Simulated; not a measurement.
Run report: CoSi$_{2}$, geometry relaxation (part 1 of 2)

System: CoSi$_{2}$ (P1, 3 atoms in the cell).
Method: DFT PBE, scalar-relativistic, plane waves, PAW, no spin polarisation.

The structure derives from an entry of the Crystallography Open Database. It belongs to a series of runs on one base structure; here: all Si atoms moved 0.2 A in one direction; relaxed back. Figures and captions count atoms from 1; the log counts them from 0 in places.

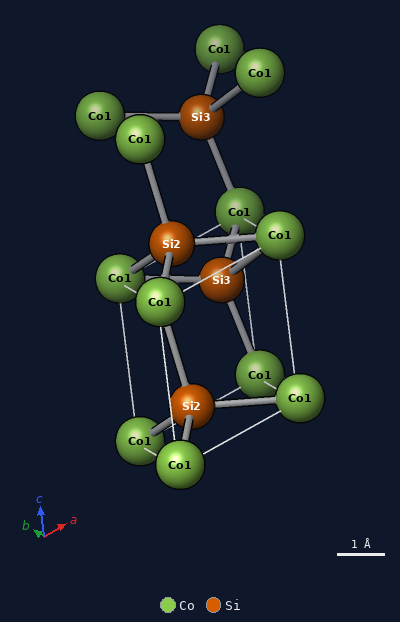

**Figure 1.** The starting structure (ball-and-stick view of the cell of the calculation, repeated 1 × 1 × 2, seen slightly off an axis; atoms are numbered from 1 in the order of the input).

Key numbers

| quantity | value |
| --- | --- |
| outcome | converged |
| space group (tolerance 0.01 Å) | P1 (1) → Fm-3m (225) |
| electrons treated | 25 |
| free energy | −6399.1816 eV |
| Fermi energy | 12.827 eV |
| gap on the k-point mesh | none (metallic) |
| pressure | −0.03 GPa |
| final volume | 38.50 Å³ |
| largest force (length of the vector) at the end | 0.001 eV/Å |
| final cell | a = 3.790 Å, b = 3.790 Å, c = 3.790 Å, α = 60.01°, β = 60.00°, γ = 60.00° |
| hardware | 1 thread of Intel Xeon (Sapphire Rapids), 32 GiB of memory available, shared host |
| wall time | 3.6 min |
| peak memory | 0.94 GiB |

Remarks

The run has no spin polarisation, so a magnetic state may lie lower.

The input
```yaml
crystal:
  lattice:
    - [0.0, 2.6799390576, 2.6799390576]
    - [2.6799390576, 0.0, 2.6799390576]
    - [2.6799390576, 2.6799390576, 0.0]
  atoms:
    - { symbol: Co, position: [0.0083259578, -0.0421152081, 0.0224367268] }
    - { symbol: Si, position: [0.2458370211, 0.2710576041, 0.2387816366] }
    - { symbol: Si, position: [0.7458370211, 0.7710576041, 0.7387816366] }
basis:
  ecutwfc: 420
kpoints:
  mp_grid: { grid: [12, 12, 12] }
hamiltonian:
  xc: pbe
scf:
  occupations: { method: gaussian, width: 0.15 }
output:
  forces: true
  stress: true
  eigenvalues: true
  write_density: true
  write_potential: true
  elf: true
  volumetric_format: npy
relax:
  adjacent_minimum: "off"
  f_tol: 0.01
  max_steps: 80
  cell: { stress_tol: 0.1 }
```

Run as:
```bash
dft run input.yaml --threads 1 --pin off --max-ram 2560MiB --backend cpu --events-out ev --progress --plain --runs-dir out
```

What the program printed
```
Engine: dft, x86_64-unknown-linux-gnu
Pseudopotentials: kind: paw
Pseudopotential: Co, paw, valence charge 17, recommended cutoff 420 eV (normal), Co.paw
Pseudopotential: Si, paw, valence charge 4, recommended cutoff 420 eV (normal), Si.paw
Functional definition: PBE
  parameter kappa = 0.804
  parameter beta = 0.06672455060314922
  exchange = pbe_x(kappa = kappa, mu = beta*pi^2/3)
  correlation = pbe_c(beta = beta)
Crystal: 3 atoms, lattice volume = 38.495 Å³
Basis set: ecut = 420 eV, 749 PW (Γ), exchange–correlation on 54×54×54 points (8 copies of the dense FFT grid, shifted against one another)
Bands: 17, of which v1, the nominal top of the filled ones, is band 13 counted from 1 (12 counted from 0)
Symmetry: 1 space group operations
Space group: P1 (ITA 1), of the structure as read, at distance tolerance 3.4e-5 Å
k-points: 868 of 1728 (time reversal used)
Non-local potential: Co, projectors of the file, l = 0: 3, l = 1: 2, l = 2: 3, l = 3: 1
Non-local potential: Si, projectors of the file, l = 0: 2, l = 1: 2, l = 2: 2
PAW form: soft (Blöchl's): semilocal exchange-correlation on the pseudo side does not see the compensation charge
PAW one-centre angular grid: Co, 590 points (default); XC on 64 Gauss nodes
PAW one-centre angular grid: Si, 110 points (default); XC on 64 Gauss nodes
Initial density: superposition of atomic densities (neutral atoms: chi_scale 0, normalization atom), corrected by the library's trained network
Initial wavefunctions: pseudopotential atomic-orbital guess
Functional: x = pbe(κ = 0.804, μ = 0.2195149727645171), c = pbe(β = 0.06672455060314922)
SCF iter   1: F=—  HF=-6398.941874 eV  |F-HF|=—  |Δ(HF+E_count)|=         —  Δρ=4.13e-3  dr2=6.31e-3  ethr=1.77e-3  ⟨swp⟩=5.0  Hψ=76076  notcnv=0
preconditioner: auto → Kerker (q_TF=auto, 2.539 Å⁻¹)  [metal: Δε(μ)=0.001 eV  Ē_g=8.171 eV  σ=0.150 eV  W_gap=0.00  n_scr=14 (ndim 8)  ℏωp=24.7 eV  f_vac=0.002  D(μ)=1.02/eV (n_scr^D=8)]
SCF iter   2: F=—  HF=-6398.941739 eV  |F-HF|=—  |Δ(HF+E_count)|=   1.36e-4  Δρ=2.55e-3  dr2=2.77e-3  ethr=2.52e-5  ⟨swp⟩=1.9  Hψ=23247  notcnv=0
SCF iter   3: F=—  HF=-6398.941727 eV  |F-HF|=—  |Δ(HF+E_count)|=   1.17e-5  Δρ=1.49e-3  dr2=5.01e-4  ethr=1.11e-5  ⟨swp⟩=2.4  Hψ=21217  notcnv=0
SCF iter   4: F=—  HF=-6398.941727 eV  |F-HF|=—  |Δ(HF+E_count)|=   2.34e-7  Δρ=2.84e-4  dr2=3.73e-5  ethr=2.00e-6  ⟨swp⟩=2.2  Hψ=17672  notcnv=0
SCF iter   5: F=—  HF=-6398.941706 eV  |F-HF|=—  |Δ(HF+E_count)|=   2.05e-5  Δρ=1.33e-4  dr2=8.93e-6  ethr=1.49e-7  ⟨swp⟩=2.2  Hψ=21700  notcnv=0
SCF iter   6: F=—  HF=-6398.941710 eV  |F-HF|=—  |Δ(HF+E_count)|=   3.61e-6  Δρ=1.79e-4  dr2=9.35e-6  ethr=3.57e-8  ⟨swp⟩=2.8  Hψ=22813  notcnv=0
SCF iter   7: F=-6398.941710 eV  HF=-6398.941710 eV  |F-HF|=5.42e-9  |Δ(HF+E_count)|=   1.81e-7  Δρ=1.33e-5  dr2=5.94e-8  ethr=4.00e-10  ⟨swp⟩=8.2  Hψ=101819  notcnv=0
SCF 1 converged in 7 iterations: F = -6398.941710 eV  dr2 = 5.94e-8
  greatest PAW one-centre occupation: 1.000 electrons in one spin orbital (limit 2), on the Co atom at site 0 (counted from 0), in its partial waves of l = 0
relax step   1: F+E_penalty+E_count = -6398.94171013 eV  Δ(F+E_penalty+E_count) = +0.000e0 eV  max|allowed force component| = 1.673e0 eV/Å  Δτ_max = 0.0000 Å  P = +3.266 GPa  Ω = 38.495 Å³  (7 SCF iters, dr2 threshold 1.00e-7 eV, accepted)
Crystal: 3 atoms, lattice volume = 38.610 Å³
Initial density: handed on by an earlier stage of this run
Initial wavefunctions: those handed on with the density
iter 1 solved again at ethr=9.18e-5 eV; its pass at ethr=3.10e-3 eV (dr2=2.30e-2 eV) is discarded
SCF iter   1: F=—  HF=-6399.081634 eV  |F-HF|=—  |Δ(HF+E_count)|=         —  Δρ=7.09e-3  dr2=2.33e-2  ethr=9.18e-5  ⟨swp⟩=1.0  Hψ=80535  notcnv=0
preconditioner: auto → Kerker (q_TF=auto, 2.538 Å⁻¹)  [metal: Δε(μ)=0.000 eV  Ē_g=8.147 eV  σ=0.150 eV  W_gap=0.00  n_scr=14 (ndim 8)  ℏωp=24.6 eV  f_vac=0.000  D(μ)=0.98/eV (n_scr^D=8)]
SCF iter   2: F=—  HF=-6399.076258 eV  |F-HF|=—  |Δ(HF+E_count)|=   5.38e-3  Δρ=4.15e-3  dr2=9.08e-3  ethr=9.18e-5  ⟨swp⟩=1.0  Hψ=14756  notcnv=0
SCF iter   3: F=—  HF=-6399.072890 eV  |F-HF|=—  |Δ(HF+E_count)|=   3.37e-3  Δρ=4.80e-4  dr2=7.10e-5  ethr=3.63e-5  ⟨swp⟩=2.1  Hψ=21850  notcnv=0
SCF iter   4: F=—  HF=-6399.072885 eV  |F-HF|=—  |Δ(HF+E_count)|=   4.97e-6  Δρ=2.42e-4  dr2=1.65e-5  ethr=2.84e-7  ⟨swp⟩=2.2  Hψ=25213  notcnv=0
SCF iter   5: F=—  HF=-6399.072885 eV  |F-HF|=—  |Δ(HF+E_count)|=   4.50e-8  Δρ=6.75e-5  dr2=1.64e-6  ethr=6.60e-8  ⟨swp⟩=2.1  Hψ=22213  notcnv=0
SCF iter   6: F=-6399.072886 eV  HF=-6399.072886 eV  |F-HF|=3.10e-8  |Δ(HF+E_count)|=   1.36e-7  Δρ=1.67e-5  dr2=1.09e-7  ethr=1.20e-9  ⟨swp⟩=10.2  Hψ=114354  notcnv=0
SCF 2 converged in 6 iterations: F = -6399.072886 eV  dr2 = 1.09e-7
  Residual-converged pass: ⟨swp⟩=1.0  Hψ=18245  notcnv=0  max |occ|·‖R‖ = 7.1e-9 eV (tolerance 1.0e-8 eV)  dr2=1.09e-7  dr2_onsite=3.80e-8  max |Δocc| = 1.5e-10
relax step   2: F+E_penalty+E_count = -6399.07288562 eV  Δ(F+E_penalty+E_count) = -1.312e-1 eV  max|allowed force component| = 1.091e0 eV/Å  Δτ_max = 0.0421 Å  P = +0.969 GPa  Ω = 38.610 Å³  energy of the carried Pulay correction = -5.348e-5 eV  (6 SCF iters, dr2 threshold 3.00e-7 eV, accepted)
Crystal: 3 atoms, lattice volume = 38.098 Å³
Basis set: ecut = 420 eV, 725 PW (Γ), exchange–correlation on 54×54×54 points (8 copies of the dense FFT grid, shifted against one another)
iter 1 solved again at ethr=4.02e-4 eV; its pass at ethr=3.10e-3 eV (dr2=1.00e-1 eV) is discarded
SCF iter   1: F=—  HF=-6399.217912 eV  |F-HF|=—  |Δ(HF+E_count)|=         —  Δρ=1.48e-2  dr2=1.00e-1  ethr=4.02e-4  ⟨swp⟩=1.0  Hψ=87778  notcnv=0
preconditioner: auto → Kerker (q_TF=auto, 2.543 Å⁻¹)  [metal: Δε(μ)=0.030 eV  Ē_g=8.248 eV  σ=0.150 eV  W_gap=0.11  n_scr=14 (ndim 8)  ℏωp=24.8 eV  f_vac=0.000  D(μ)=0.94/eV (n_scr^D=8)]
SCF iter   2: F=—  HF=-6399.194259 eV  |F-HF|=—  |Δ(HF+E_count)|=   2.37e-2  Δρ=8.67e-3  dr2=3.94e-2  ethr=4.01e-4  ⟨swp⟩=1.0  Hψ=14756  notcnv=0
SCF iter   3: F=—  HF=-6399.179413 eV  |F-HF|=—  |Δ(HF+E_count)|=   1.48e-2  Δρ=8.62e-4  dr2=2.38e-4  ethr=1.58e-4  ⟨swp⟩=2.1  Hψ=21773  notcnv=0
SCF iter   4: F=—  HF=-6399.179426 eV  |F-HF|=—  |Δ(HF+E_count)|=   1.32e-5  Δρ=3.93e-4  dr2=5.73e-5  ethr=9.53e-7  ⟨swp⟩=2.2  Hψ=25149  notcnv=0
SCF iter   5: F=—  HF=-6399.179429 eV  |F-HF|=—  |Δ(HF+E_count)|=   2.52e-6  Δρ=2.00e-4  dr2=1.07e-5  ethr=2.29e-7  ⟨swp⟩=2.8  Hψ=22924  notcnv=0
SCF iter   6: F=—  HF=-6399.179429 eV  |F-HF|=—  |Δ(HF+E_count)|=   6.55e-7  Δρ=4.25e-5  dr2=7.52e-7  ethr=4.26e-8  ⟨swp⟩=2.9  Hψ=24217  notcnv=0
SCF iter   7: F=-6399.179430 eV  HF=-6399.179430 eV  |F-HF|=9.91e-9  |Δ(HF+E_count)|=   4.11e-7  Δρ=1.52e-5  dr2=8.65e-8  ethr=1.20e-9  ⟨swp⟩=10.1  Hψ=110622  notcnv=0
SCF 3 converged in 7 iterations: F = -6399.179430 eV  dr2 = 8.65e-8
relax step   3: F+E_penalty+E_count = -6399.17942957 eV  Δ(F+E_penalty+E_count) = -1.065e-1 eV  max|allowed force component| = 6.989e-3 eV/Å  Δτ_max = 0.0910 Å  P = +1.910 GPa  Ω = 38.098 Å³  energy of the carried Pulay correction = +1.857e-4 eV  (7 SCF iters, dr2 threshold 3.00e-7 eV, accepted)
Crystal: 3 atoms, lattice volume = 38.501 Å³
iter 1 solved again at ethr=1.01e-6 eV; its pass at ethr=3.10e-3 eV (dr2=2.53e-4 eV) is discarded
SCF iter   1: F=—  HF=-6399.181669 eV  |F-HF|=—  |Δ(HF+E_count)|=         —  Δρ=8.29e-4  dr2=2.51e-4  ethr=1.01e-6  ⟨swp⟩=2.0  Hψ=84878  notcnv=0
preconditioner: auto → Kerker (q_TF=auto, 2.539 Å⁻¹)  [metal: Δε(μ)=0.032 eV  Ē_g=8.164 eV  σ=0.150 eV  W_gap=0.12  n_scr=14 (ndim 8)  ℏωp=24.7 eV  f_vac=0.000  D(μ)=0.95/eV (n_scr^D=8)]
SCF iter   2: F=—  HF=-6399.181617 eV  |F-HF|=—  |Δ(HF+E_count)|=   5.22e-5  Δρ=5.02e-4  dr2=1.38e-4  ethr=1.01e-6  ⟨swp⟩=1.0  Hψ=14756  notcnv=0
SCF iter   3: F=—  HF=-6399.181593 eV  |F-HF|=—  |Δ(HF+E_count)|=   2.42e-5  Δρ=2.19e-4  dr2=3.49e-5  ethr=5.54e-7  ⟨swp⟩=1.0  Hψ=14756  notcnv=0
SCF iter   4: F=—  HF=-6399.181590 eV  |F-HF|=—  |Δ(HF+E_count)|=   2.47e-6  Δρ=4.94e-5  dr2=1.28e-6  ethr=1.40e-7  ⟨swp⟩=2.2  Hψ=22312  notcnv=0
SCF iter   5: F=—  HF=-6399.181592 eV  |F-HF|=—  |Δ(HF+E_count)|=   1.01e-6  Δρ=6.05e-5  dr2=1.17e-6  ethr=5.11e-9  ⟨swp⟩=2.0  Hψ=25561  notcnv=0
SCF iter   6: F=-6399.181592 eV  HF=-6399.181592 eV  |F-HF|=1.69e-8  |Δ(HF+E_count)|=   1.61e-7  Δρ=7.34e-6  dr2=2.64e-8  ethr=1.20e-9  ⟨swp⟩=6.9  Hψ=93479  notcnv=0
SCF 4 converged in 6 iterations: F = -6399.181592 eV  dr2 = 2.64e-8
relax step   4: F+E_penalty+E_count = -6399.18159169 eV  Δ(F+E_penalty+E_count) = -2.162e-3 eV  max|allowed force component| = 1.453e-3 eV/Å  Δτ_max = 0.0005 Å  P = -0.027 GPa  Ω = 38.501 Å³  energy of the carried Pulay correction = -2.842e-6 eV  (6 SCF iters, dr2 threshold 3.00e-7 eV, accepted)
Initial wavefunctions: pseudopotential atomic-orbital guess (no wavefunctions were taken with the density)
iter 1 solved again at ethr=7.98e-7 eV; its pass at ethr=3.10e-3 eV (dr2=1.99e-4 eV) is discarded
SCF iter   1: F=—  HF=-6399.181603 eV  |F-HF|=—  |Δ(HF+E_count)|=         —  Δρ=7.24e-6  dr2=2.70e-8  ethr=7.98e-7  ⟨swp⟩=3.0  Hψ=112925  notcnv=0
eigensolver tolerance schedule: the retry pair's looser diagonalisation over-reported the residual by 7396.10 of it (diagonalisation noise at an unbounded share of the residual, at the tolerance the schedule requests for it); recorded, not acted on — ethr = c·dr2/N_el stays at c = 1.0e-1
preconditioner: auto → Kerker (q_TF=auto, 2.539 Å⁻¹)  [metal: Δε(μ)=0.031 eV  Ē_g=8.166 eV  σ=0.150 eV  W_gap=0.12  n_scr=14 (ndim 8)  ℏωp=24.7 eV  f_vac=0.000  D(μ)=0.95/eV (n_scr^D=8)]
SCF iter   2: F=—  HF=-6399.181595 eV  |F-HF|=—  |Δ(HF+E_count)|=   8.29e-6  Δρ=7.72e-6  dr2=2.30e-8  ethr=1.08e-10  ⟨swp⟩=2.7  Hψ=27547  notcnv=0
SCF iter   3: F=—  HF=-6399.181595 eV  |F-HF|=—  |Δ(HF+E_count)|=   9.68e-9  Δρ=2.90e-6  dr2=4.19e-9  ethr=9.22e-11  ⟨swp⟩=2.1  Hψ=17115  notcnv=0
SCF iter   4: F=—  HF=-6399.181595 eV  |F-HF|=—  |Δ(HF+E_count)|=   2.93e-9  Δρ=1.57e-6  dr2=1.14e-9  ethr=1.67e-11  ⟨swp⟩=2.8  Hψ=22344  notcnv=0
iter 5 did not close the SCF: its close was put off for the readings that it lacked (scf_convergence_deferred on its scf_iter line)
SCF iter   5: F=-6399.181595 eV  HF=-6399.181595 eV  |F-HF|=8.19e-12  |Δ(HF+E_count)|=  6.78e-10  Δρ=4.83e-7  dr2=5.21e-11  ethr=4.56e-12  ⟨swp⟩=2.1  Hψ=20637  notcnv=0
SCF iter   6: F=-6399.181595 eV  HF=-6399.181595 eV  |F-HF|=9.09e-13  |Δ(HF+E_count)|=  1.55e-11  Δρ=1.17e-7  dr2=5.01e-12  ethr=1.00e-12  ⟨swp⟩=4.7  Hψ=65325  notcnv=0
SCF 5 converged in 6 iterations: F = -6399.181595 eV  dr2 = 5.01e-12
relax step   5: F+E_penalty+E_count = -6399.18159467 eV  Δ(F+E_penalty+E_count) = -2.986e-6 eV  max|allowed force component| = 1.454e-3 eV/Å  Δτ_max = 0.0000 Å  P = -0.030 GPa  Ω = 38.501 Å³  stress off target by 3.99e-2 GPa  SCF on the basis re-selected at this cell (its energy is not comparable with the rows above)  (6 SCF iters)
```

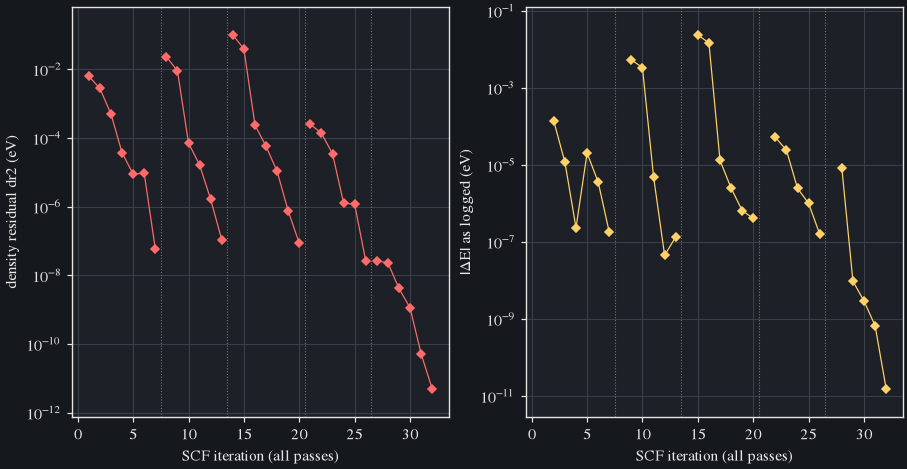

**Figure 2.** Convergence of the self-consistent field: density residual dr2 and size of the energy change against the SCF iteration. The dotted lines part the SCF passes of the relaxation: geometry steps, rejected trials and re-solves on a re-selected basis. The 5 passes take 6 to 7 iterations each, 32 in all.
